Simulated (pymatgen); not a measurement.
# X-ray and neutron powder patterns of PNO

PNO, monoclinic, space group Cc (No. 9); a = 6.556 Å, b = 6.572 Å, c = 4.620 Å and β = 131.0° (computed by DFT). The two patterns below are simulations from the same structure, for X-rays of 0.4959 Å and neutrons of 1.909 Å (without magnetic scattering). The axis Q = 4π sin θ/λ doesn’t depend on the wavelength, so lines of the same planes stand at the same place.

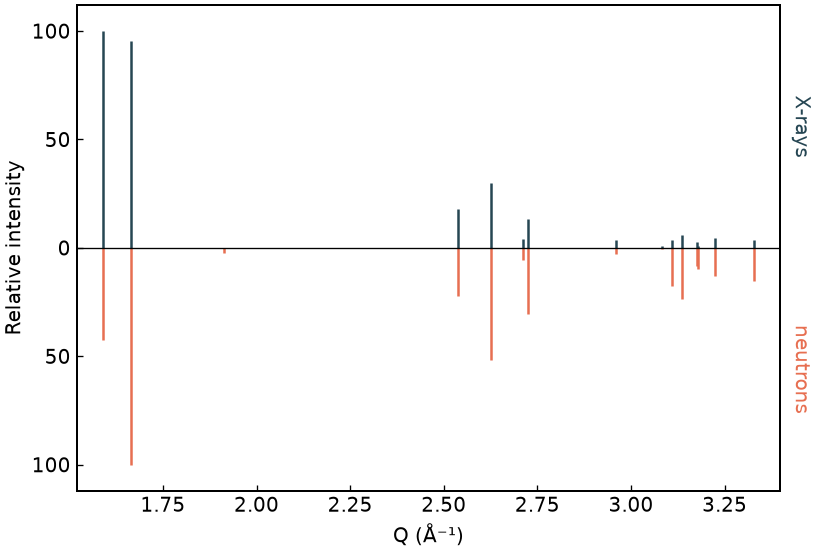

In the range that both cover, (110) (d = 3.954 Å) is the strongest line with X-rays and (111̄) (d = 3.774 Å) with neutrons. (110) goes from 100 % with X-rays to 42 % with neutrons. X-rays scatter from electrons, so P with 15 of them outweighs N with 7, and the atoms' scattering falls off towards high Q. Neutrons scatter from nuclei, without such a fall-off, and with scattering lengths that have nothing to do with the number of electrons: 5.1 fm for P, 5.8 fm for O and 9.4 fm for N. The X-ray pattern was computed with B factors of 1.8 to 1.9 Å², the neutron pattern with the atoms at rest. Both patterns are scaled to their strongest line in the range shown; lines under about 0.5 % are missing. The run says nothing on whether this crystal structure is the stable one.

Wall times of the underlying runs (pymatgen, PNO), all on 1 thread of Arm Neoverse N1, shared host:

| run | wall time |
| --- | --- |
| X-ray powder pattern | 1.9 s |
| neutron powder pattern | 1.9 s |
